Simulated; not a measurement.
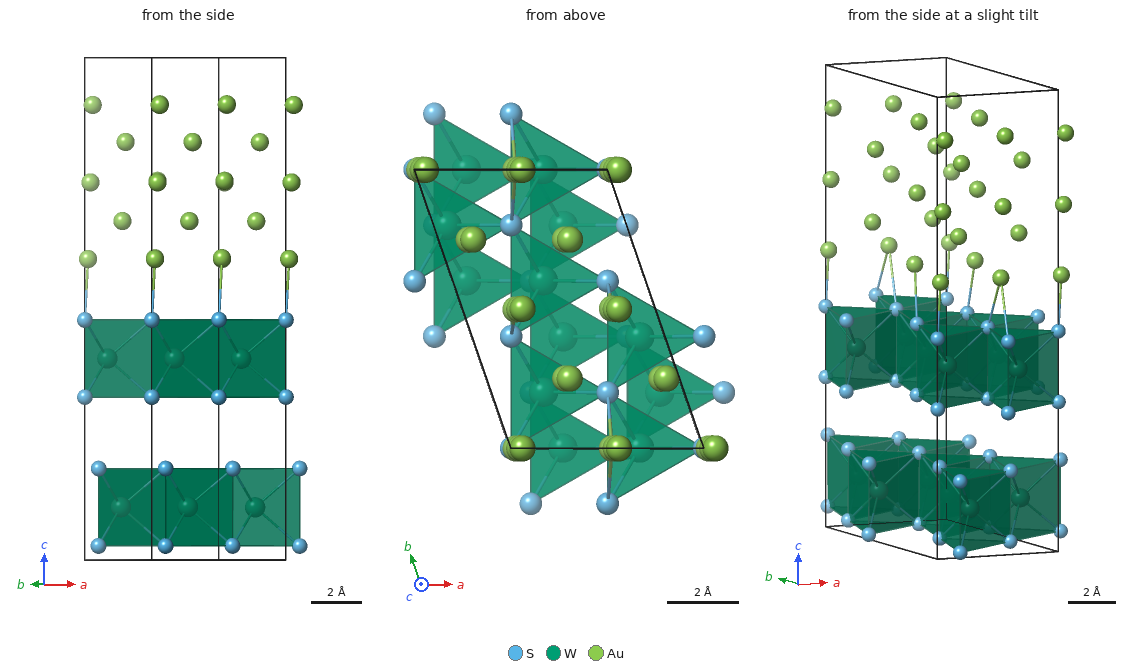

A polyhedral picture of a periodic stack of two materials, seen from the side, from above and from the side at a slight tilt; the box is the simulation cell in a reduced setting, and 1×1 cells are drawn in the plane (a layer on the cell's face shows at both ends).

Give the two components and their Miller indices.

WS2 (0 0 1) (R3m, 30 atoms) and Au (1 1 0) (Fm-3m, 20 atoms).

Give the in-plane cell and the period of the stack.

The in-plane vectors are 5.47 and 8.35 Å long, those of WS2, to which Au is strained; the stack repeats after 20.5 Å.

The atoms and the stacking vector were relaxed with DFT PBE+D3(BJ), scalar-relativistic, plane waves, PAW, the in-plane cell held. The two parents, named as they started, are listed structures, not always the stable forms, and thin layers can change their stacking on relaxation.

Timing: the PBE+D3(BJ) cell relaxation behind this (50 atoms in its input) took 53 min (wall time) on 8 threads of Intel Xeon at 2.7 GHz, with a peak memory of 16 GiB. The host was shared with other jobs. The program was a development build.
